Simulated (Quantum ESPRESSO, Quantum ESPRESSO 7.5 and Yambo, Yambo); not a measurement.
# Quasiparticle gap of BeTe (F-43m) in Yambo

Wanted: ground state, empty states, screening and self-energy for BeTe (F-43m).

Method: PBE and many-body steps on it, plane waves, in Quantum ESPRESSO 7.5 and Yambo 5.3.0.

**Experimental background.**

- Gap 2.8 eV: absolute (indirect, Gamma to X) gap, second literature value; film (quoted from earlier experiment) (quoted in “The band structure of BeTe - a combined experimental and theoretical study”, 1997, arxiv:cond-mat/9712266).

- Gap 2.7 eV: absolute (indirect, Gamma to X) gap; bulk crystal (quoted from earlier experiment) (quoted in “The band structure of BeTe - a combined experimental and theoretical study”, 1997, arxiv:cond-mat/9712266).

This is a report of a sequence of runs, with most program output left out.

### Step 1. Starting point

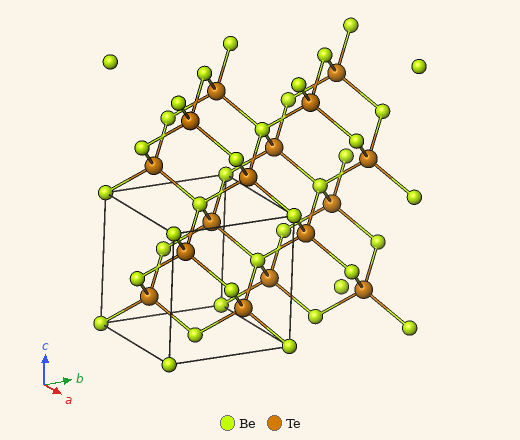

The starting structure, seen slightly off an axis (beryllium green, tellurium orange). 1×2×2 cells are drawn. This picture shows the conventional cell, with its axes. Bonds to atoms that aren't drawn are left out. Some periodic images of atoms are drawn too.

Structure file:

```cif
data_structure
_symmetry_space_group_name_H-M 'P 1'
_symmetry_Int_Tables_number 1
_cell_length_a 4.0043
_cell_length_b 4.0043
_cell_length_c 4.0043
_cell_angle_alpha 60.000
_cell_angle_beta 60.000
_cell_angle_gamma 60.000
_cell_volume 45.40
loop_
_atom_site_label
_atom_site_type_symbol
_atom_site_fract_x
_atom_site_fract_y
_atom_site_fract_z
_atom_site_occupancy
Be1 Be 0.00000 0.00000 0.00000 1
Te2 Te 0.75000 0.75000 0.75000 1
```

The cell and positions are those that the Materials Project relaxed with its own functionals (PBE, PBE+U or r2SCAN), kept fixed.

### Step 2. Ground state

This step: Quantum ESPRESSO 7.5; DFT, PBE with spin-orbit coupling, plane waves, norm-conserving pseudopotentials.

The ground-state density comes first.

The input, pw.in:

```
&control
  calculation = 'scf'
  prefix = 'x'
  outdir = 'o'
  pseudo_dir = 'pseudo'
/
&system
  ibrav = 0
  nat = 2
  ntyp = 2
  ecutwfc = 88.0
  nbnd = 38
  force_symmorphic = .true.
  noncolin = .true.
  lspinorb = .true.
/
&electrons
  conv_thr = 1e-10
  electron_maxstep = 80
  mixing_beta = 0.5
/
ATOMIC_SPECIES
  Be 9.012 Be.upf
  Te 127.6 Te.upf
CELL_PARAMETERS angstrom
  -0.0000000000 2.8314587876 2.8314587876
  2.8314587876 0.0000000000 2.8314587876
  2.8314587876 2.8314587876 0.0000000000
ATOMIC_POSITIONS crystal
  Be 0.0000000000 0.0000000000 0.0000000000
  Te 0.7500000000 0.7500000000 0.7500000000
K_POINTS automatic
  6 6 6 0 0 0
```

Command:

```console
$ OMP_NUM_THREADS=1 mpirun -n 4 pw.x -nk 4 -in pw.in > pw.out
```

Run time: 20 s. Hardware: 4 MPI ranks of Arm Neoverse V2, shared host; peak memory 0.52 GiB; 79 s of CPU time.

Numbers from this step:

```yaml
total_energy: -8029.8879 eV
gap: 1.734 eV
k_of_the_valence_top: 0, 0, 0
k_of_the_conduction_bottom: 0, -0.5, -0.5
least_direct_gap: 3.320 eV
```

The gap is indirect, with the least direct gap 1.59 eV higher.

### Step 3. Bands along the symmetry lines

The cheap functional maps the bands first; the places of the edges decide which points the dearer methods must see.

The input, pw.in:

```
&control
  calculation = 'bands'
  prefix = 'x'
  outdir = 'o'
  pseudo_dir = 'pseudo'
/
&system
  ibrav = 0
  nat = 2
  ntyp = 2
  ecutwfc = 88.0
  nbnd = 40
  force_symmorphic = .true.
  noncolin = .true.
  lspinorb = .true.
/
&electrons
  conv_thr = 1e-9
  electron_maxstep = 80
  diago_full_acc = .true.
  diago_thr_init = 5e-6
/
ATOMIC_SPECIES
  Be 9.012 Be.upf
  Te 127.6 Te.upf
CELL_PARAMETERS angstrom
  -0.0000000000 2.8314587876 2.8314587876
  2.8314587876 0.0000000000 2.8314587876
  2.8314587876 2.8314587876 0.0000000000
ATOMIC_POSITIONS crystal
  Be 0.0000000000 0.0000000000 0.0000000000
  Te 0.7500000000 0.7500000000 0.7500000000
K_POINTS crystal
  50
  0.00000000 0.00000000 0.00000000 1
  -0.06250000 -0.06250000 0.00000000 1
  -0.12500000 -0.12500000 0.00000000 1
  -0.18750000 -0.18750000 0.00000000 1
  -0.25000000 -0.25000000 0.00000000 1
  -0.31250000 -0.31250000 0.00000000 1
  -0.37500000 -0.37500000 0.00000000 1
  -0.43750000 -0.43750000 0.00000000 1
  -0.50000000 -0.50000000 0.00000000 1
  -0.48437500 -0.48437500 0.03125000 1
  -0.46875000 -0.46875000 0.06250000 1
  -0.45312500 -0.45312500 0.09375000 1
  -0.43750000 -0.43750000 0.12500000 1
  -0.42187500 -0.42187500 0.15625000 1
  -0.40625000 -0.40625000 0.18750000 1
  -0.39062500 -0.39062500 0.21875000 1
  -0.37500000 -0.37500000 0.25000000 1
  -0.37500000 0.00000000 0.37500000 1
  -0.32812500 0.00000000 0.32812500 1
  -0.28125000 0.00000000 0.28125000 1
  -0.23437500 0.00000000 0.23437500 1
  -0.18750000 0.00000000 0.18750000 1
  -0.14062500 0.00000000 0.14062500 1
  -0.09375000 0.00000000 0.09375000 1
  -0.04687500 0.00000000 0.04687500 1
  0.00000000 0.00000000 0.00000000 1
  0.00000000 0.00000000 0.06250000 1
  0.00000000 0.00000000 0.12500000 1
  0.00000000 0.00000000 0.18750000 1
  0.00000000 0.00000000 0.25000000 1
  0.00000000 0.00000000 0.31250000 1
  0.00000000 0.00000000 0.37500000 1
  0.00000000 0.00000000 0.43750000 1
  -0.00000000 -0.00000000 0.50000000 1
  -0.06250000 -0.03125000 0.46875000 1
  -0.12500000 -0.06250000 0.43750000 1
  -0.18750000 -0.09375000 0.40625000 1
  -0.25000000 -0.12500000 0.37500000 1
  -0.31250000 -0.15625000 0.34375000 1
  -0.37500000 -0.18750000 0.31250000 1
  -0.43750000 -0.21875000 0.28125000 1
  -0.50000000 -0.25000000 0.25000000 1
  -0.50000000 -0.28125000 0.21875000 1
  -0.50000000 -0.31250000 0.18750000 1
  -0.50000000 -0.34375000 0.15625000 1
  -0.50000000 -0.37500000 0.12500000 1
  -0.50000000 -0.40625000 0.09375000 1
  -0.50000000 -0.43750000 0.06250000 1
  -0.50000000 -0.46875000 0.03125000 1
  -0.50000000 -0.50000000 0.00000000 1
```

It took 16 s on 4 MPI ranks; peak memory 0.36 GiB.

This step gave:

```
gap                        : 1.734 eV
k of the valence top       : 0, 0, 0
k of the conduction bottom : -0.5, -0.5, 0
least direct gap           : 3.320 eV
```

The gap is 1.734 eV, as in the run before at this level.

Electronic bands along the path, in eV, zero at the top of the highest filled band:

| point | band 25 | band 26 | band 27 | band 28 | band 29 | band 30 | band 31 | band 32 |
| --- | --- | --- | --- | --- | --- | --- | --- | --- |
| Γ | 0.00 | 0.00 | 0.00 | 0.00 | 3.32 | 3.32 | 3.38 | 3.38 |
| X | -3.07 | -3.07 | -2.67 | -2.67 | 1.73 | 1.73 | 2.42 | 2.42 |
| U | -4.24 | -3.94 | -2.46 | -2.44 | 2.44 | 2.47 | 4.93 | 5.04 |
| jump to K | -4.24 | -3.94 | -2.46 | -2.44 | 2.44 | 2.47 | 4.93 | 5.04 |
| Γ | 0.00 | 0.00 | 0.00 | 0.00 | 3.32 | 3.32 | 3.38 | 3.38 |
| L | -1.66 | -1.66 | -1.15 | -1.15 | 2.76 | 2.76 | 4.30 | 4.30 |
| W | -4.18 | -3.72 | -3.40 | -3.34 | 4.95 | 4.99 | 5.27 | 5.27 |
| X | -3.07 | -3.07 | -2.67 | -2.67 | 1.73 | 1.73 | 2.42 | 2.42 |

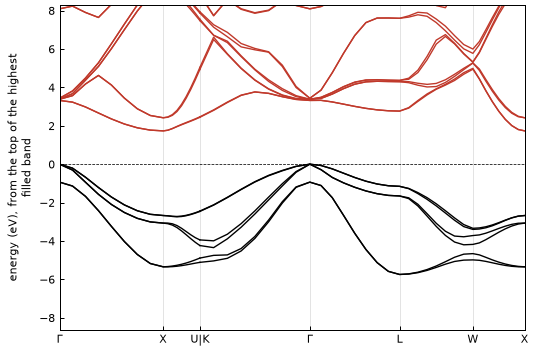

Electronic bands along the path; lines of filled and empty bands in two colours.

### Step 4. Empty states on the mesh, 4×4×4 mesh, 360 bands

The sums over transitions need many empty states on a uniform mesh; this step solves for them.

The input, pw.in:

```
&control
  calculation = 'nscf'
  prefix = 'x'
  outdir = 'o'
  pseudo_dir = 'pseudo'
/
&system
  ibrav = 0
  nat = 2
  ntyp = 2
  ecutwfc = 88.0
  nbnd = 360
  force_symmorphic = .true.
  noncolin = .true.
  lspinorb = .true.
/
&electrons
  conv_thr = 1e-9
  electron_maxstep = 80
  diago_full_acc = .true.
  diago_thr_init = 5e-6
/
ATOMIC_SPECIES
  Be 9.012 Be.upf
  Te 127.6 Te.upf
CELL_PARAMETERS angstrom
  -0.0000000000 2.8314587876 2.8314587876
  2.8314587876 0.0000000000 2.8314587876
  2.8314587876 2.8314587876 0.0000000000
ATOMIC_POSITIONS crystal
  Be 0.0000000000 0.0000000000 0.0000000000
  Te 0.7500000000 0.7500000000 0.7500000000
K_POINTS automatic
  4 4 4 0 0 0
```

Run time: 74 s. Hardware: 4 MPI ranks; peak memory 1.3 GiB; 4.9 min of CPU time.

This step gave:

- gap: 1.734 eV
- k of the valence top: 0, 0, 0
- k of the conduction bottom: 0, -0.5, -0.5
- least direct gap: 3.320 eV
- k points computed: 8
- lowest point of the top converged band, above the valence top: 121.5123 eV

On this mesh the gap is 1.734 eV.

### Step 5. Conversion and set-up

This step: Yambo 5.3.0; conversion and set-up on PBE with spin-orbit coupling, plane waves, norm-conserving pseudopotentials.

The states are converted to the many-body program's format and the q mesh is built.

Command:

```console
$ (cd o/x.save; p2y > p2y.log; mv SAVE ../..); yambo > setup.log
```

### Step 6. Screening and self-energy, 4×4×4 mesh, 360 bands, screening to 231.3 eV

G0W0 replaces the xc potential by the self-energy, built once from these orbitals. Only a window of levels is corrected, while the sums run over the empty bands that the input names.

This step: G0W0 on PBE with spin-orbit coupling, plane waves, norm-conserving pseudopotentials.

The input, gw4.in:

```
HF_and_locXC
gw0
dyson
ppa
em1d
rim_cut
RandQpts= 1000000
RandGvec= 1 RL
EXXRLvcs= 88 Ry
VXCRLvcs= 352 Ry
Chimod= "HARTREE"
% BndsRnXp
 1 | 360 |
%
NGsBlkXp= 17 Ry
% LongDrXp
 1 | 1 | 1 |
%
% GbndRnge
 1 | 360 |
%
DysSolver= "n"
ExtendOut
PPAPntXp= 27.21138 eV
% QPkrange
 1 | 1 | 25 | 32 |
 7 | 7 | 25 | 32 |
%
```

Command:

```console
$ OMP_NUM_THREADS=2 mpirun -n 2 yambo -F gw4.in -J gw4 -C gw4 > gw4.log
```

Numbers from this step:

* G0W0 gap on the points computed: 2.545 eV
* starting gap on the mesh: 1.734 eV
* k of the valence top: 0, 0, 0
* k of the conduction bottom: 0, -0.5, -0.5
* least direct G0W0 gap on the computed points: 4.364 eV
* Z at the valence top: 0.8059
* Z at the conduction bottom: 0.8168

The gap on the mesh goes from 1.73 eV to 2.55 eV, a correction of +0.81 eV.

Limits: finite bands, cutoff and mesh; coarse k mesh. v1 is the top filled band, c1 the lowest empty one. The levels before and after the correction (eV, zero at the valence-band top of each column):

|  | conduction bottom | valence top |
| --- | --- | --- |
| Kohn-Sham | 1.73 | 0.00 |
| G0W0 | 2.55 | 0.00 |

|  | level | energy (eV) |
| --- | --- | --- |
| Kohn-Sham | Γ v3-v1 | 0.000 |
| Kohn-Sham | Γ c1-c2 | 3.320 |
| Kohn-Sham | Γ c3 | 3.381 |
| Kohn-Sham | (0 -0.5 -0.5) v3 | -3.069 |
| Kohn-Sham | (0 -0.5 -0.5) v2-v1 | -2.674 |
| Kohn-Sham | (0 -0.5 -0.5) c1-c2 | 1.734 |
| Kohn-Sham | (0 -0.5 -0.5) c3 | 2.417 |
| G0W0 | Γ v3-v1 | 0.000 |
| G0W0 | Γ c1-c2 | 4.364 |
| G0W0 | Γ c3 | 4.431 |
| G0W0 | (0 -0.5 -0.5) v3 | -3.249 |
| G0W0 | (0 -0.5 -0.5) v2-v1 | -2.851 |
| G0W0 | (0 -0.5 -0.5) c1-c2 | 2.545 |
| G0W0 | (0 -0.5 -0.5) c3 | 3.311 |

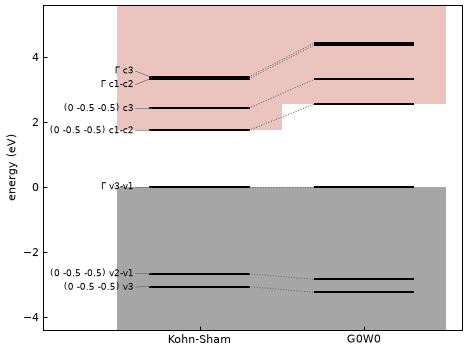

Levels before and after the correction. Shaded: valence and conduction bands.

### Step 7. Where the time went

Times are wall times on the hardware named with each run, good to a factor of about two.

| step | time | memory (GiB) |
| --- | --- | --- |
| ground state | 20 s | 0.52 |
| bands along the symmetry lines | 16 s | 0.36 |
| empty states on the mesh | 74 s | 1.3 |

### Step 8. Outcome

| Item | Value |
| --- | --- |
| PBE gap | 1.73 eV, indirect |
| G0W0 gap on the mesh | 2.55 eV |
| GW settings | 4×4×4 mesh, 360 bands, screening to 231.3 eV, Godby-Needs plasmon pole |
| known limits | not at the basis limit; coarse k mesh |

**Reading.** G0W0 moves the gap on the mesh from 1.73 eV to 2.55 eV (+0.81 eV), with Z of 0.81 and 0.82 at the edges. Only 2 of the mesh's irreducible points were corrected, so a valley elsewhere could overtake. The dearest step here is «screening and self-energy». Against experiment, by G0W0@PBE: the gap of 2.55 eV lies −0.25 eV from the measured 2.8 eV (indirect, quoted 1997); the gap of 2.55 eV lies −0.15 eV from the measured 2.7 eV (indirect, quoted 1997). The calculation has static nuclei and no excitons; a measured gap holds zero-point and thermal motion, which mostly lowers it. Bands and cutoff are finite, so the gap is not at the basis limit. The miss can reach some tenths of an eV and take either sign; the mesh is an error of its own. In the G0W0 run levels were corrected at 2 k points alone, so a gap called «on the mesh» is the least over those, and an edge elsewhere would be missed. The 4×4×4 mesh is coarse for this cell, which bears on the long-range parts of exchange and screening.

[Paths, hosts, dates, memory and timing lines, banners, echoed tables and standing remarks are left out of the program output.]

[Logs are printed without paths, hosts, clocks, repeated set-up lines and the standing remarks that a program may print on its own settings, such as how far it seeks lower states.]

[Runs of the session that timed out or met a known fault of the program may be left out.]

[Hosts, paths, dates, database ids (printed as entryN), source tags and the programs' standing remarks are cut or masked in the printed files.]
